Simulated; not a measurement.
# Sensitivity of the G0W0 gap of MgSiP2 (I-42d)

Aim: change settings of a G0W0 run on MgSiP2 (I-42d) and see what moves.

Calculated with an electronic-structure code; G0W0 on LDA, plane waves, PAW; PAW set soft_1.

**1. Set-up**

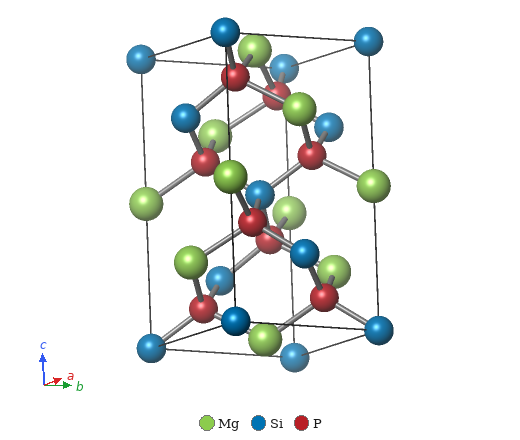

The starting structure, seen from a free direction (magnesium green, silicon blue, phosphorus red). This picture shows the conventional cell, with its axes. Bonds to atoms that aren't drawn are left out. Some periodic images of atoms are drawn too.

Geometry: measured cell, ions relaxed with LDA. The runs that relaxed it are not among those shown.

**2. The base run: 4×4×4 mesh, 161 empty bands, screening to 57 eV, PAW set soft_1 files**

Now the one-shot GW correction: screening in the RPA, then the self-energy of the levels asked for. This step takes PAW set soft_1 files.

input.yaml reads:

```yaml
crystal:
  lattice:
    - [-2.8605, 2.8605, 5.0475]
    - [2.8605, -2.8605, 5.0475]
    - [2.8605, 2.8605, -5.0475]
  atoms:
    - { symbol: Mg, position: [0.5, 0.5, 0.0] }
    - { symbol: Mg, position: [0.25, 0.75, 0.5] }
    - { symbol: Si, position: [0.0, 0.0, 0.0] }
    - { symbol: Si, position: [0.75, 0.25, 0.5] }
    - { symbol: P, position: [0.375, 0.3328759086, 0.4578759086] }
    - { symbol: P, position: [0.6671240914, 0.125, 1.0421240914] }
    - { symbol: P, position: [0.875, 0.9171240914, 0.5421240914] }
    - { symbol: P, position: [0.0828759086, 0.625, -0.0421240914] }
kpoints:
  mp_grid: { grid: [4, 4, 4] }
hamiltonian:
  xc: lda
  pseudopotentials: { kind: paw, paw: { folder: soft_1 }, xc_functional: pbe }
scf:
  occupations: { method: fixed }
gw:
  n_empty_bands: 161
  ecut_chi: 57
  qp_bands: [v2, c2]
  qp_kpoints: band_edges
  screening: { model: contour_deformation }
```

Launch:

```console
dft run input.yaml --threads 24 --pin off --max-ram 110592MiB --backend cuda --events-out ev --progress --plain --runs-dir out --devices 1 --max-vram 157GiB
```

Numbers of over 12 decimals in the logs are rounded to 6 here.

Output:

```text
GPUs: using 1 of 1 available (devices: 1).
Engine: dft, aarch64-unknown-linux-gnu
Pseudopotentials: kind: paw
Pseudopotential: Mg, paw, valence charge 10, recommended cutoff 420 eV (normal), soft_1/Mg.paw
Pseudopotential: Si, paw, valence charge 4, recommended cutoff 420 eV (normal), soft_1/Si.paw
Pseudopotential: P, paw, valence charge 5, recommended cutoff 420 eV (normal), soft_1/P.paw
Functional definition: SPW92
  exchange = slater_x
  correlation = pw_c
[...]
Crystal: 8 atoms, lattice volume = 165.204 Å³
Basis set: ecut = 420 eV, 3249 PW (Γ)
Bands: 32, of which v1, the nominal top of the filled ones, is band 24 counted from 1 (23 counted from 0)
Symmetry: 8 space group operations
Space group: I-42d (ITA 122), of the structure as read, at distance tolerance 5.5e-5 Å
k-points: 13 of 64 (time reversal used)
Non-local potential: Mg, projectors of the file, l = 0: 3, l = 1: 2, l = 2: 1
Non-local potential: Si, projectors of the file, l = 0: 2, l = 1: 2, l = 2: 1
Non-local potential: P, projectors of the file, l = 0: 2, l = 1: 2, l = 2: 1
PAW form: soft (Blöchl's): semilocal exchange-correlation on the pseudo side does not see the compensation charge
PAW frozen core: Mg, regenerated for the run's functional, and the local potential with it (the file was generated under x = pbe(κ = 0.804, μ = 0.219515), c = pbe(β = 0.066725))
PAW frozen core: Si, regenerated for the run's functional, and the local potential with it (the file was generated under x = pbe(κ = 0.804, μ = 0.219515), c = pbe(β = 0.066725))
PAW frozen core: P, regenerated for the run's functional, and the local potential with it (the file was generated under x = pbe(κ = 0.804, μ = 0.219515), c = pbe(β = 0.066725))
PAW one-centre angular grid: Mg, 110 points (default); XC on 64 Gauss nodes
PAW one-centre angular grid: Si, 110 points (default); XC on 64 Gauss nodes
PAW one-centre angular grid: P, 110 points (default); XC on 64 Gauss nodes
Initial density: superposition of atomic densities (chi_scale 0.1, normalization cell, long waves kept (reshape's long-wave potential 0.02 eV rms))
Initial wavefunctions: pseudopotential atomic-orbital guess
[...]
Functional: x = slater, c = lda
SCF iter   1: F=—  HF=-7928.883053 eV  |F-HF|=—  |Δ(HF+E_count)|=         —  Δρ=4.28e-2  dr2=3.57e0  ethr=3.10e-3  ⟨swp⟩=5.7  Hψ=1807  notcnv=0  defer=68
preconditioner: auto → Resta (q_TF=auto, 2.220 Å⁻¹)  ε∞=4.5  [insulator: Δε(μ)=1.670 eV  Ē_g=8.679 eV  n_scr=34 (ndim 8)  ℏωp=16.3 eV  f_vac=0.000  ε∞_Penn≈4.5]
SCF iter   2: F=—  HF=-7928.008358 eV  |F-HF|=—  |Δ(HF+E_count)|=   8.75e-1  Δρ=2.26e-2  dr2=8.70e-1  ethr=3.10e-3  ⟨swp⟩=2.4  Hψ=748  notcnv=0  defer=48
[...]
E_vxc        = -411.728712  (∫ρ·V_xc dr)
  E_paw        = -3646.544087  (= ΣΔE_a)
  E_vpaw       = -125.258492  (= ΣTr[D̂ρ^β])
  E_aug_tail   = -0.000197  (compensation charges beyond the density's cutoff)
  E_ewald      = -2234.953094
  E_core_change = 0.939027  (= ΣΔE_core)
  E_smearing   = -0.000000  (= −TS)
  E_closure    = -0.000000  (closes the sum)
  Σ components = -7927.767105   (vs F -7927.767105, Δ=0.00e0)
--- Band table (eV; the first three rows and the last of 13) ---
  k-point 0: bands = [... 20 lower, 3.4560, 4.9023, 4.9023, 5.2256, 6.3788, 7.4325, 7.9918, 8.9971, ... 4 higher]
  k-point 1: bands = [... 20 lower, 3.6923, 4.2088, 4.3445, 4.7224, 7.1770, 8.2657, 8.9197, 9.0631, ... 4 higher]
  k-point 2: bands = [... 20 lower, 4.3115, 4.3115, 4.8290, 4.8290, 7.4395, 7.4395, 8.4639, 8.4639, ... 4 higher]
  k-point 12: bands = [... 20 lower, 3.3165, 3.3165, 4.6180, 4.6180, 7.0495, 7.0495, 7.0931, 7.0931, ... 4 higher]
--- G₀W₀: contour deformation, 7 samples at zero and on the imaginary axis and 1 off it, 64 q-points, 161 empty bands' worth ---
  eigenvalues of the whole cell's RPA ε∞ on this k-mesh (on a slab, of 1 + 4πα/V) = 8.5813, 8.5813, 8.8300; static W/v taken at q = 0 is 0.115468
  bands read: the sum over 185 bands ends inside a degenerate multiplet in 4 slots, whose members it reads at an even weight; the widest, k=2: bands 185 to 186 (counted from 1) at 1/2 each
  gw.qp_kpoints: band_edges: 9 of 13 stored k-points solved, in 1 pass; an edge of the gap read off the rows below is read off those points alone
    valence top: of the k-points left out ik 5 came nearest to being solved in a further pass, in band 24 (counted from 1, as in the quasiparticle table): it holds the edge there only if its correction is more favourable than any solved in that band by at least 0.565 eV; those differ by 0.138 eV
    conduction bottom: of the k-points left out ik 8 came nearest to being solved in a further pass, in band 25 (counted from 1, as in the quasiparticle table): it holds the edge there only if its correction is more favourable than any solved in that band by at least 0.884 eV; those differ by 0.244 eV
    ik  band        ε_KS         Σx   Σc(E_QP)       V_xc       Z   E_QP_lin       E_QP  E_QP is
     0    23      4.9023   -15.6362     1.7105   -13.8529  0.7551     4.8294     4.8295  root
     0    24      5.2256   -15.4421     1.6091   -13.7792  0.7558     5.1719     5.1719  root
     0    25      6.3788    -5.5055    -3.4283    -9.3671  0.7844     6.8141     6.8121  root
     0    26      7.4325    -6.1322    -3.6842   -10.4164  0.7801     8.0372     8.0325  root
     1    23      4.3445   -14.8811     1.7960   -12.9593  0.7476     4.2185     4.2187  root
     1    24      4.7224   -15.4003     1.7919   -13.4949  0.7511     4.6087     4.6089  root
     1    25      7.1770    -5.8632    -3.6263   -10.0036  0.7795     7.6944     7.6910  root
     1    26      8.2657    -8.3551    -3.9590   -13.0940  0.7599     9.0559     9.0455  root
[...]
12    23      4.6180   -15.1318     1.9601   -12.9803  0.7447     4.4260     4.4266  root
    12    24      4.6180   -15.1318     1.9601   -12.9803  0.7447     4.4260     4.4266  root
    12    25      7.0495    -6.0666    -3.5147   -10.0697  0.7815     7.5409     7.5381  root
    12    26      7.0495    -6.0666    -3.5147   -10.0697  0.7815     7.5409     7.5381  root
[key lines of the parts left out:]
SCF converged after 8 iterations
Free energy (F): -7927.767105 eV
Fermi energy:    5.225601 eV
```

Wall time 3.6 s (1 × NVIDIA GB200 with 24 threads of Arm Neoverse V2, shared host); peak memory 1.4 GiB.

Reading the cycles: dr2 is the Hartree energy of the density residual (eV), the measure of convergence; HF is the Harris–Foulkes estimate of the energy, which meets the free energy F at convergence.

This step gave:

| Property | Result |
| --- | --- |
| bands summed | 185 |
| RPA ε∞ on this mesh (eigenvalues) | 8.581, 8.581, 8.830 |
| plane waves in the screening matrix | 155 |
| q-points in the mesh | 64 |
| G0W0 gap on the mesh | 1.640 eV |
| k of the valence top | 0, 0, 0 |
| k of the conduction bottom | 0, 0, 0 |
| starting gap on the mesh | 1.153 eV |
| Z at the valence top | 0.7558 |
| Z at the conduction bottom | 0.7844 |
| least direct G0W0 gap on the computed points | 1.640 eV |

The gap on the mesh goes from 1.15 eV to 1.64 eV, a correction of +0.49 eV. Between the two edge states, bare exchange in place of the xc potential would open the gap by 5.52 eV, and correlation takes back 5.04 eV.

**3. Variant: static remainder**

This step: G0W0 on LDA, plane waves, norm-conserving pseudopotentials.

Changes to input.yaml since step 2:

```diff
@@ -18,3 +18,3 @@
   xc: lda
-  pseudopotentials: { kind: paw, paw: { folder: soft_1 }, xc_functional: pbe }
+  pseudopotentials: { kind: nc }
 scf:
@@ -22,4 +22,4 @@
 gw:
-  n_empty_bands: 161
-  ecut_chi: 57
+  n_empty_bands: 174
+  ecut_chi: 100
   qp_bands: [v2, c2]
@@ -27 +27,2 @@
   screening: { model: contour_deformation }
+  static_remainder: true
```

Output:

```text
Warning: gw takes pair_densities: pseudo, which can misplace gaps by tens of per cent, since gw.static_remainder lacks the terms of the atoms
GPUs: using 1 of 1 available (devices: 1).
[...]
device memory: the entry about to start is reckoned to put 3.4 GiB on a device that reports 182.5 GiB free (of which the cap on the GPU budget leaves the run 157.0 GiB)
GPU FFT provider: cuFFT
GPU libraries: cuBLAS 13.8.1, cuFFT 12.4.0, cuSOLVER 12.3.2
GPU matrix products: emulated (plane waves: as basis.precision tells), large ones in fixed point in workspaces of 1.00 GiB
Crystal: 8 atoms, lattice volume = 165.204 Å³
Basis set: ecut = 1142.878222 eV, 14467 PW (Γ)
Bands: 32, of which v1, the nominal top of the filled ones, is band 24 counted from 1 (23 counted from 0)
[... 1 set-up line as in the run before ...]
[...]
k-points: 13 of 64 (time reversal used)
[...]
GPU buffer pool allocated for 373248 grid points (all kernels)
GPU transforms: local potential and band sums: pruned to the plane-wave sphere, on 72×72×72
[...]
SCF iter   1: F=—  HF=-4219.713192 eV  |F-HF|=—  |Δ(HF+E_count)|=         —  Δρ=4.69e-2  dr2=3.73e0  ethr=3.10e-3  ⟨swp⟩=5.4  Hψ=1787  notcnv=0  defer=64
[...]
SCF iter   7: F=-4218.543010 eV  HF=-4218.543010 eV  |F-HF|=2.21e-8  |Δ(HF+E_count)|=   5.16e-7  Δρ=4.17e-6  dr2=5.19e-8  ethr=2.08e-10  ⟨swp⟩=14.6  Hψ=2467  notcnv=0
SCF 1 converged in 7 iterations: F = -4218.543010 eV  dr2 = 5.19e-8
[...]
NSCF: frozen V_eff on 13 k-points, pencils in batches of 32, up to order 128
[...]
NSCF: frozen V_eff on 13 k-points
G₀W₀ screening: q 1/13
[... further progress lines ...]
[...]
SCF converged after 7 iterations
Free energy (F): -4218.543010 eV
[...]
Internal energy: -4218.543010 eV  (E = F + TS)
E sigma→0 (E₀):  -4218.543010 eV
Fermi energy:    5.218591 eV
[...]
--- Band table (eV; the first three rows and the last of 13) ---
  k-point 0: bands = [... 20 lower, 3.4510, 4.8948, 4.8948, 5.2186, 6.3805, 7.4338, 7.9798, 8.9983, ... 4 higher]
  k-point 1: bands = [... 20 lower, 3.6863, 4.2051, 4.3386, 4.7162, 7.1782, 8.2619, 8.9193, 9.0669, ... 4 higher]
  k-point 2: bands = [... 20 lower, 4.3059, 4.3059, 4.8242, 4.8242, 7.4356, 7.4356, 8.4646, 8.4646, ... 4 higher]
  k-point 12: bands = [... 20 lower, 3.3106, 3.3106, 4.6138, 4.6138, 7.0508, 7.0508, 7.0935, 7.0935, ... 4 higher]
[...]
static-remainder magnitude (band-truncation diagnostic): 0.6294 eV
[...]
0    23      4.8948   -13.9714     1.3909   -11.8168  0.7502     4.1228     4.1311  root
     0    24      5.2186   -13.7696     1.2856   -11.7240  0.7506     4.4508     4.4586  root
     0    25      6.3805    -4.9339    -3.5866    -8.6854  0.7832     6.5457     6.5455  root
     0    26      7.4338    -5.4177    -3.8817    -9.5787  0.7787     7.7141     7.7131  root
     1    23      4.3386   -13.4105     1.5341   -11.1799  0.7433     3.6336     3.6421  root
     1    24      4.7162   -13.8302     1.4966   -11.5871  0.7465     3.9611     3.9697  root
     1    25      7.1782    -5.1254    -3.8157    -9.1243  0.7779     7.3619     7.3615  root
     1    26      8.2619    -6.3686    -4.2651   -10.7548  0.7556     8.3831     8.3828  root
[...]
12    23      4.6138   -13.7048     1.6978   -11.2791  0.7405     3.8766     3.8859  root
    12    24      4.6138   -13.7048     1.6978   -11.2791  0.7405     3.8766     3.8859  root
    12    25      7.0508    -5.3001    -3.7165    -9.1558  0.7797     7.1901     7.1898  root
    12    26      7.0508    -5.3001    -3.7165    -9.1558  0.7797     7.1901     7.1898  root
```

Run time: 6.1 s. Hardware: 1 × NVIDIA GB200 with 24 threads; peak memory 2.4 GiB; 22 s of CPU time.

Against the base:

```tsv
setting	base	variant
files	PAW set soft_1	norm-conserving
empty bands	161	174
screening cutoff (eV)	57	100
static remainder	-	true
```

```tsv
quantity	variant	base
starting gap on the mesh	1.162	1.153
G0W0 gap on the mesh	2.087	1.640
least direct G0W0 gap on the computed points	2.087	1.640
Z at the valence top	0.751	0.756
Z at the conduction bottom	0.783	0.784
```

**4. Outcome**

```json
{"base": "1.64 eV, 3.6 s", "static remainder": "2.09 eV, 6.1 s"}
```

What this shows: Static remainder: the gap moves by +0.45 eV (the plane-wave cutoff goes from 420 to 1142.88 eV); such settings are too crude to quote. The variant differs from the base in files, empty bands, screening cutoff and static remainder together, so the change can't be laid to one of them. This option needs pseudo pair densities, which the log warns can misplace gaps. All runs here use a coarse mesh and modest cutoffs; they test settings and are not final values.

[Paths, hosts, dates, memory and timing lines, banners, echoed tables and standing remarks are left out of the program output.]

[Logs are printed without paths, hosts, clocks, repeated set-up lines and the standing remarks that a program may print on its own settings, such as how far it seeks lower states.]

[Runs of the session that timed out or met a known fault of the program may be left out.]

[Cells called generated may have been cut or substituted from an entry of the Crystallography Open Database or the Materials Project.]

[Hosts, paths, dates, database ids (printed as entryN), source tags and the programs' standing remarks are cut or masked in the printed files.]
